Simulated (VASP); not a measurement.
Run report: Sn, geometry relaxation (part 1 of 2)

Sn (I4₁/amd, 2 atoms in the cell), computed with Kohn-Sham DFT of a periodic cell, r2SCAN with rVV10, VASP PAW PBE potentials, recommended, no spin polarisation (VASP 6.6.1).

The structure derives from a Materials Project entry.

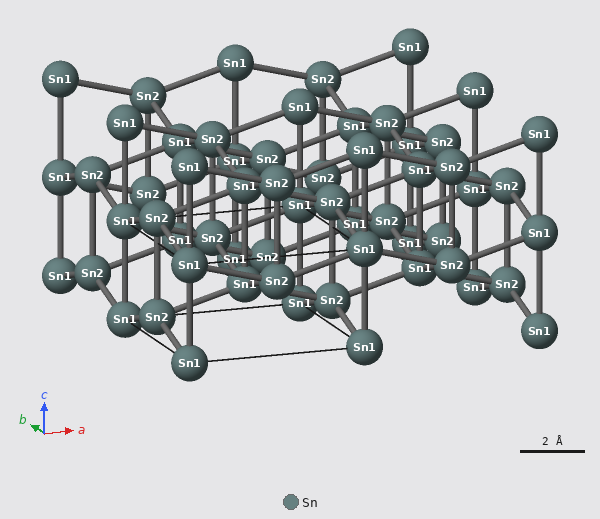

*The starting structure (ball-and-stick view of the cell 2 times as large as that of the calculation, set on its symmetry axes, repeated 2 × 2 × 2, seen slightly off an axis; atoms are numbered from 1 in the order of the input).*

INCAR:
```
SYSTEM = Sn
PREC = Accurate ; ENCUT = 600
EDIFF = 1E-6 ; ISMEAR = 1
SIGMA = 0.1 ; LREAL = .False.
LASPH = .True. ; NELM = 80
ALGO = Normal ; ISIF = 3
LWAVE = .False. ; LCHARG = .False.
METAGGA = R2SCAN ; LMIXTAU = .True.
LUSE_VDW = .True. ; IVDW_NL = 2
BPARAM = 11.95 ; CPARAM = 0.0093
IBRION = 2 ; NSW = 60
EDIFFG = -0.01
```

KPOINTS:
```
Automatic mesh
0
Gamma
  9 9 9
  0 0 0
```

POSCAR:
```
Sn
1.0
   -2.9401404553      2.9401404553      1.5993019889
    2.9401404553     -2.9401404553      1.5993019889
    2.9401404553      2.9401404553     -1.5993019889
Sn
2
Direct
    0.0000000000      0.0000000000      0.0000000000
    0.7500000000      0.2500000000      0.5000000000
```

Run as:
```bash
cat potpaw_PBE.64/Sn_d/POTCAR > POTCAR
mpirun -np 1 vasp_std > vasp.out
```

OSZICAR:
```
N       E                     dE             d eps       ncg     rms          rms(c)
DAV:   1     0.169334955153E+03    0.16933E+03   -0.16611E+04  2700   0.269E+03
DAV:   2    -0.331768436242E+02   -0.20251E+03   -0.20026E+03  2702   0.482E+02
DAV:   3    -0.521055895193E+02   -0.18929E+02   -0.18693E+02  3150   0.148E+02
DAV:   4    -0.526905763008E+02   -0.58499E+00   -0.58376E+00  3152   0.279E+01
DAV:   5    -0.527132436763E+02   -0.22667E-01   -0.22666E-01  3640   0.504E+00    0.383E+00
DAV:   6    -0.486573634272E+02    0.40559E+01   -0.14551E+00  2878   0.225E+01    0.182E+00
DAV:   7    -0.481081277865E+02    0.54924E+00   -0.38632E-01  2862   0.742E+00    0.894E-01
DAV:   8    -0.485071657796E+02   -0.39904E+00   -0.26796E-01  2718   0.440E+00    0.479E-01
DAV:   9    -0.485197029287E+02   -0.12537E-01   -0.38139E-02  2822   0.155E+00    0.856E-02
DAV:  10    -0.485189586107E+02    0.74432E-03   -0.29178E-02  2760   0.154E+00    0.851E-02
DAV:  11    -0.485272153139E+02   -0.82567E-02   -0.11083E-02  2734   0.770E-01    0.352E-02
DAV:  12    -0.485275224882E+02   -0.30717E-03   -0.36130E-04  2830   0.144E-01    0.195E-02
DAV:  13    -0.485276530754E+02   -0.13059E-03   -0.11958E-04  2870   0.138E-01    0.547E-03
DAV:  14    -0.485276435060E+02    0.95694E-05   -0.73233E-05  2794   0.115E-01    0.758E-03
DAV:  15    -0.485276607143E+02   -0.17208E-04   -0.21628E-05  2728   0.666E-02    0.435E-03
DAV:  16    -0.485276583485E+02    0.23658E-05   -0.31650E-06  2222   0.203E-02    0.274E-03
DAV:  17    -0.485276659490E+02   -0.76005E-05   -0.33461E-06  2136   0.169E-02    0.569E-04
DAV:  18    -0.485276654632E+02    0.48574E-06   -0.31039E-07  1396   0.790E-03
   1 F= -.48527665E+02 E0= -.48527269E+02  d E =-.485277E+02
       N       E                     dE             d eps       ncg     rms          rms(c)
DAV:   1    -0.486817537391E+02   -0.15409E+00   -0.33969E+00  2960   0.317E+01    0.212E+00
DAV:   2    -0.485596036652E+02    0.12215E+00   -0.21973E-01  3370   0.821E+00    0.960E-01
DAV:   3    -0.485278504069E+02    0.31753E-01   -0.86802E-02  3530   0.496E+00    0.142E-01
DAV:   4    -0.485259916889E+02    0.18587E-02   -0.20313E-02  2726   0.112E+00    0.577E-02
DAV:   5    -0.485291118336E+02   -0.31201E-02   -0.12726E-03  2744   0.278E-01    0.419E-02
DAV:   6    -0.485299814824E+02   -0.86965E-03   -0.44160E-04  2740   0.151E-01    0.258E-02
DAV:   7    -0.485301226765E+02   -0.14119E-03   -0.17542E-04  2724   0.171E-01    0.132E-02
DAV:   8    -0.485301900152E+02   -0.67339E-04   -0.75414E-05  2710   0.103E-01    0.887E-03
DAV:   9    -0.485302117032E+02   -0.21688E-04   -0.47148E-05  2748   0.729E-02    0.451E-03
DAV:  10    -0.485302242108E+02   -0.12508E-04   -0.38674E-06  2148   0.161E-02    0.130E-03
DAV:  11    -0.485302234778E+02    0.73299E-06   -0.15710E-07  1378   0.473E-03
   2 F= -.48530223E+02 E0= -.48529915E+02  d E =-.255801E-02
       N       E                     dE             d eps       ncg     rms          rms(c)
DAV:   1    -0.485388351588E+02   -0.86109E-02   -0.19357E-01  2954   0.785E+00    0.495E-01
DAV:   2    -0.485321870844E+02    0.66481E-02   -0.11647E-02  3414   0.190E+00    0.227E-01
DAV:   3    -0.485303971845E+02    0.17899E-02   -0.50978E-03  3526   0.120E+00    0.321E-02
DAV:   4    -0.485302045155E+02    0.19267E-03   -0.11929E-03  2736   0.277E-01    0.135E-02
DAV:   5    -0.485304126926E+02   -0.20818E-03   -0.70916E-05  2742   0.662E-02    0.959E-03
DAV:   6    -0.485304679386E+02   -0.55246E-04   -0.28757E-05  2174   0.408E-02    0.577E-03
DAV:   7    -0.485304870923E+02   -0.19154E-04   -0.91635E-06  2662   0.405E-02    0.333E-03
DAV:   8    -0.485304756430E+02    0.11449E-04   -0.46660E-06  2106   0.262E-02    0.171E-03
DAV:   9    -0.485304891982E+02   -0.13555E-04   -0.27258E-06  2124   0.202E-02    0.883E-04
DAV:  10    -0.485304876521E+02    0.15460E-05   -0.19726E-07  1374   0.567E-03    0.194E-04
DAV:  11    -0.485304877751E+02   -0.12295E-06   -0.39157E-08  1362   0.276E-03
   3 F= -.48530488E+02 E0= -.48530145E+02  d E =-.282231E-02
       N       E                     dE             d eps       ncg     rms          rms(c)
DAV:   1    -0.485315231071E+02   -0.10355E-02   -0.27241E-02  3008   0.151E+00    0.154E-01
DAV:   2    -0.485309041033E+02    0.61900E-03   -0.14471E-03  3164   0.638E-01    0.957E-02
DAV:   3    -0.485305879454E+02    0.31616E-03   -0.51859E-04  3382   0.416E-01    0.859E-03
DAV:   4    -0.485306075206E+02   -0.19575E-04   -0.13425E-04  2822   0.138E-01    0.615E-03
DAV:   5    -0.485306139365E+02   -0.64159E-05   -0.17035E-05  2730   0.413E-02    0.389E-03
DAV:   6    -0.485306124214E+02    0.15151E-05   -0.83999E-06  2132   0.339E-02    0.139E-03
DAV:   7    -0.485306169302E+02   -0.45088E-05   -0.31299E-06  2106   0.188E-02    0.850E-04
DAV:   8    -0.485306163771E+02    0.55303E-06   -0.34224E-07  1366   0.657E-03
   4 F= -.48530616E+02 E0= -.48530293E+02  d E =-.128602E-03
       N       E                     dE             d eps       ncg     rms          rms(c)
DAV:   1    -0.485313068166E+02   -0.68989E-03   -0.19654E-02  3004   0.128E+00    0.131E-01
DAV:   2    -0.485308601045E+02    0.44671E-03   -0.10415E-03  3170   0.543E-01    0.812E-02
DAV:   3    -0.485306329078E+02    0.22720E-03   -0.37593E-04  3388   0.353E-01    0.729E-03
DAV:   4    -0.485306455856E+02   -0.12678E-04   -0.96078E-05  2810   0.117E-01    0.519E-03
DAV:   5    -0.485306507018E+02   -0.51162E-05   -0.13249E-05  2726   0.365E-02    0.333E-03
DAV:   6    -0.485306491068E+02    0.15950E-05   -0.68031E-06  2114   0.303E-02    0.117E-03
DAV:   7    -0.485306531939E+02   -0.40872E-05   -0.22398E-06  2108   0.160E-02    0.743E-04
DAV:   8    -0.485306524154E+02    0.77856E-06   -0.24921E-07  1356   0.566E-03
   5 F= -.48530652E+02 E0= -.48530360E+02  d E =-.164640E-03
```

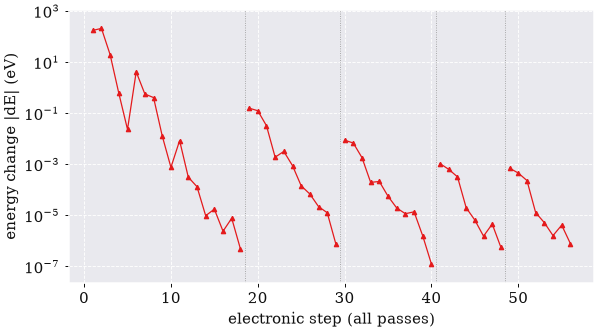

*Convergence of the self-consistent field: energy change |dE| against the electronic step. Each stretch between dotted lines is the SCF of one geometry step of a relaxation.*

The 5 ionic steps take 8 to 18 electronic steps each. The density is held fixed in the first few steps, and dE rises again when its update begins.

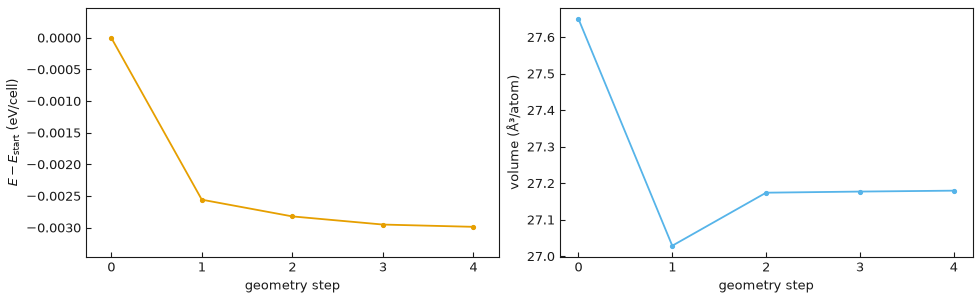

*Progress of the relaxation, step by step (steps are counted from 0).*

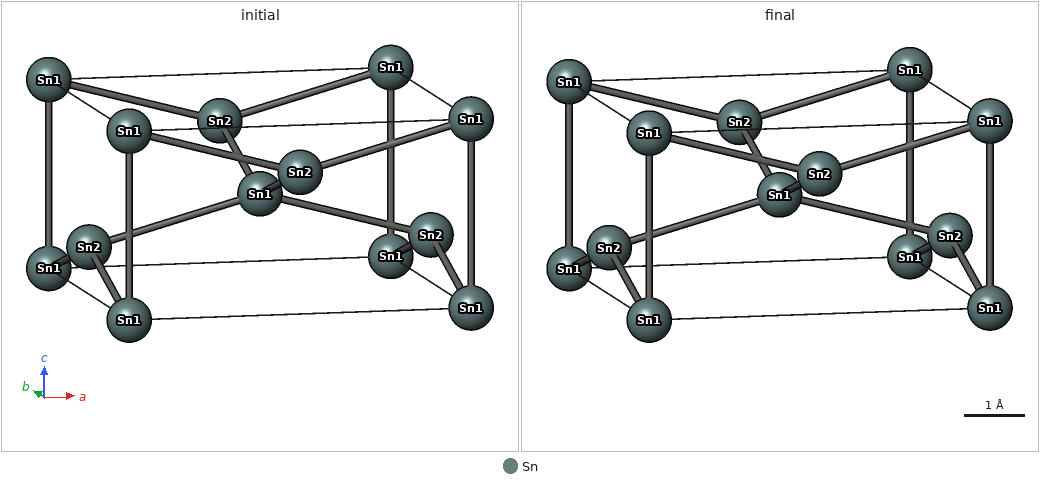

*Before (left) and after (right) the relaxation, at one scale (ball-and-stick view of the cell 2 times as large as that of the calculation, set on its symmetry axes, seen slightly off an axis).*

Over 4 geometry steps the energy falls by 3.0 meV per cell of the calculation. All forces vanish by symmetry, so only the cell relaxes. The atoms keep their places relative to the cell (all moves are under 0.005 Å). The drawn cell changes as follows: a = b 5.880 → 5.860 Å (−0.3 %), c 3.199 → 3.166 Å (−1.0 %); the volume changes by −1.7 %. Distances before and after: Sn1–Sn1 3.199 → 3.166 Å, Sn1–Sn2 3.047 → 3.035 Å. The space group stays I4_1/amd (No. 141). (Atoms are counted from 1 in the order of the input.)

Parts of OUTCAR:
```
SYSTEM = Sn
   PREC = Accurate
   ENCUT = 600
   EDIFF = 1E-6
   ISMEAR = 1
   LREAL = .False.
   LASPH = .True.
   NELM = 80
   ISIF = 3
   METAGGA = R2SCAN
   IVDW_NL = 2
   BPARAM = 11.95
   IBRION = 2
   NSW = 60
   EDIFFG = -0.01

 ion  position               nearest neighbor table
   1  0.000  0.000  0.000-   2 3.05   2 3.05   2 3.05   2 3.05
   2  0.750  0.250  0.500-   1 3.05   1 3.05   1 3.05   1 3.05

  LATTYP: Found a body centered tetragonal cell.
 ALAT       =     5.8802809106
 C/A-ratio  =     0.5439542815

  Lattice vectors:

 A1 = (  -2.9401404553,   2.9401404553,   1.5993019889)
 A2 = (   2.9401404553,  -2.9401404553,   1.5993019889)
 A3 = (   2.9401404553,   2.9401404553,  -1.5993019889)

Analysis of symmetry for initial positions (statically):
=====================================================================
 Subroutine PRICEL returns:
 Original cell was already a primitive cell.

 Routine SETGRP: Setting up the symmetry group for a
 body centered tetragonal supercell.

 Subroutine GETGRP returns: Found 16 space group operations
 (whereof  8 operations were pure point group operations)
 out of a pool of 16 trial point group operations.

The static configuration has the point symmetry D_2d.
 The point group associated with its full space group is D_4h.

Analysis of symmetry for dynamics (positions and initial velocities):
=====================================================================
 Subroutine PRICEL returns:
 Original cell was already a primitive cell.

 Routine SETGRP: Setting up the symmetry group for a
 body centered tetragonal supercell.

 Subroutine GETGRP returns: Found 16 space group operations
 (whereof  8 operations were pure point group operations)
 out of a pool of 16 trial point group operations.

The dynamic configuration has the point symmetry D_2d.
 The point group associated with its full space group is D_4h.

 Subroutine INISYM returns: Found 16 space group operations
 (whereof  8 operations are pure point group operations),
 and found     1 'primitive' translations

----------------------------------------------------------------------------------------

                                     Primitive cell

  volume of cell :      55.3002

  direct lattice vectors                    reciprocal lattice vectors
    -2.940140455  2.940140455  1.599301989     0.000000000  0.170059903  0.312636390
     2.940140455 -2.940140455  1.599301989     0.170059903  0.000000000  0.312636390
     2.940140455  2.940140455 -1.599301989     0.170059903  0.170059903  0.000000000

  length of vectors
     4.454954393  4.454954393  4.454954393     0.355895888  0.355895888  0.240501021

  position of ions in fractional coordinates (direct lattice)
     0.000000000  0.000000000  0.000000000
     0.750000000  0.250000000  0.500000000

  ion indices of the primitive-cell ions
   primitive index   ion index
                 1           1
                 2           2

----------------------------------------------------------------------------------------

 KPOINTS: Automatic mesh

Automatic generation of k-mesh.
 Grid dimensions read from file:
 generate k-points for:    9    9    9

 Generating k-lattice:

  Cartesian coordinates                     Fractional coordinates (reciprocal lattice)
     0.000000000  0.018895545  0.034737377     0.111111111 -0.000000000  0.000000000
     0.018895545  0.000000000  0.034737377    -0.000000000  0.111111111  0.000000000
     0.018895545  0.018895545  0.000000000     0.000000000  0.000000000  0.111111111

  Length of vectors
     0.039543988  0.039543988  0.026722336

  Shift w.r.t. Gamma in fractional coordinates (k-lattice)
     0.000000000  0.000000000  0.000000000

 Subroutine IBZKPT returns following result:
 ===========================================

 Found     75 irreducible k-points:

 Following reciprocal coordinates:
            Coordinates               Weight
  0.000000  0.000000  0.000000      1.000000
  0.111111 -0.000000  0.000000      8.000000
  0.222222 -0.000000  0.000000      8.000000
  0.333333 -0.000000  0.000000      8.000000
  0.444444 -0.000000  0.000000      8.000000
  0.111111  0.111111  0.000000      8.000000
  0.222222  0.111111  0.000000     16.000000
  0.333333  0.111111  0.000000     16.000000
  0.444444  0.111111  0.000000     16.000000
 -0.444444  0.111111 -0.000000     16.000000
 -0.333333  0.111111 -0.000000     16.000000
 -0.222222  0.111111 -0.000000     16.000000
 -0.111111  0.111111  0.000000      4.000000
  0.222222  0.222222 -0.000000      8.000000
  0.333333  0.222222  0.000000     16.000000
  0.444444  0.222222  0.000000     16.000000
 -0.444444  0.222222 -0.000000     16.000000
 -0.333333  0.222222 -0.000000     16.000000
 -0.222222  0.222222  0.000000      4.000000
  0.333333  0.333333  0.000000      8.000000
  0.444444  0.333333  0.000000     16.000000
 -0.444444  0.333333 -0.000000     16.000000
 -0.333333  0.333333  0.000000      4.000000
  0.444444  0.444444 -0.000000      8.000000
 [... further k-points ...]
   k-points           NKPTS =     75   k-points in BZ     NKDIM =     75   number of bands    NBANDS=     18
   number of dos      NEDOS =    301   number of ions     NIONS =      2
   total plane-waves  NPLWV =  46656
   dimension x,y,z NGX =    36 NGY =   36 NGZ =   36
   dimension x,y,z NGXF=    72 NGYF=   72 NGZF=   72
   ions per type =               2
   NGX,Y,Z   is equivalent  to a cutoff of  13.43, 13.43, 13.43 a.u.
   NGXF,Y,Z  is equivalent  to a cutoff of  26.87, 26.87, 26.87 a.u.
 SYSTEM =  Sn
   PREC   = accura    normal or accurate (medium, high low for compatibility)
   ISTART =      0    job   : 0-new  1-cont  2-samecut
   ICHARG =      2    charge: 1-file 2-atom 10-const
   ISPIN  =      1    spin polarized calculation?
   LNONCOLLINEAR =      F non collinear calculations
   LSORBIT =      F    spin-orbit coupling
   LASPH  =      T    aspherical Exc in radial PAW
   ENCUT  =  600.0 eV  44.10 Ry    6.64 a.u.   8.90  8.90  8.90*2*pi/ulx,y,z
   NELM   =     80;   NELMIN=  2; NELMDL= -5     # of ELM steps
   EDIFF  = 0.1E-05   stopping-criterion for ELM
   LREAL  =      F    real-space projection
   EDIFFG = -.1E-01   stopping-criterion for IOM
   NSW    =     60    number of steps for IOM
   IBRION =      2    ionic relax: 0-MD 1-quasi-New 2-CG
   NFREE  =      1    steps in history (QN), initial steepest desc. (CG)
   ISIF   =      3    stress and relaxation
   ISYM   =      2    0-nonsym 1-usesym 2-fastsym
   POTIM  = 0.5000    time-step for ionic-motion
   TEBEG  =    0.0;   TEEND  =   0.0 temperature during run
   PSTRESS=    0.0 pullay stress
   NELECT =      28.0000    total number of electrons
   NUPDOWN=      -1.0000    fix difference up-down
   EMIN   =  10.00;   EMAX   =-10.00  energy-range for DOS
   EFERMI =   0.00;   METHOD = LEGACY
   ISMEAR =     1;   SIGMA  =   0.10  broadening in eV -4-tet -1-fermi 0-gaus
   EFERMI_NEDOS =   21; number of points for ismear=-14 and -15
   IALGO  =     38    algorithm
   IMIX   =      4    mixing-type and parameters
     AMIX     =   0.40;   BMIX     =  1.00
     AMIX_MAG =   1.60;   BMIX_MAG =  1.00
  volume/ion in A,a.u.               =      27.65       186.59
  Fermi-wavevector in a.u.,A,eV,Ry     =   1.304824  2.465760 23.164816  1.702566
  Thomas-Fermi vector in A             =   2.435734
   LORBIT       =      0    0 simple, 1 ext, 2 COOP (PROOUT), +10 PAW based schemes
   METAGGA = R2SCAN    functional components
   LHFCALC =     F    Hartree Fock is set to
   AEXX    =    0.0000 exact exchange contribution
   IVDW_NL    =     2    kernel type
   BPARAM     =11.9500
   IVDW    =     0    specifies the selected vdW correction
   LEPSILON=     F    determine dielectric tensor
   LRPA    =     F    only Hartree local field effects (RPA)
 conjugate gradient relaxation of ions
 non-spin polarized calculation
 Methfessel and Paxton  Order N= 1 SIGMA  =   0.10
  energy-cutoff  :      600.00
  volume of cell :       55.30
 maximum number of plane-waves:      1880
   NGX = 17   NGY = 17   NGZ = 17

--------------------------------------- Ionic step        1  -------------------------------------------

 number of electron      27.9999989 magnetization
```
